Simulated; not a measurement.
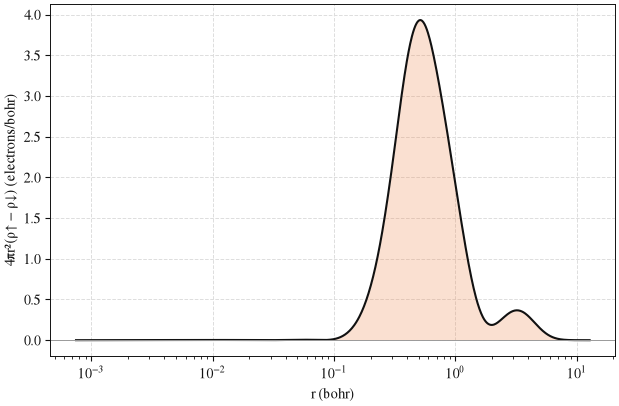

System: the holmium ion Ho⁺, configuration [Xe] 4f11 6s1 (high spin). Computed with the in-house radial solver: scalar-relativistic Kohn-Sham, r2SCAN, spin-polarised, spherical densities, finite nucleus.

The plot shows the radial spin density.

Question: Describe it and give its main numbers.

Answer: The curve integrates to 4 unpaired electrons, held by 4f (+3) and 6s (+1). Its largest value, 3.93 electrons/bohr, lies near r = 0.52 bohr. Regions of the opposite sign are negligible.

Run time: the run behind this took 0.34 s of wall time on one thread (processor not recorded).
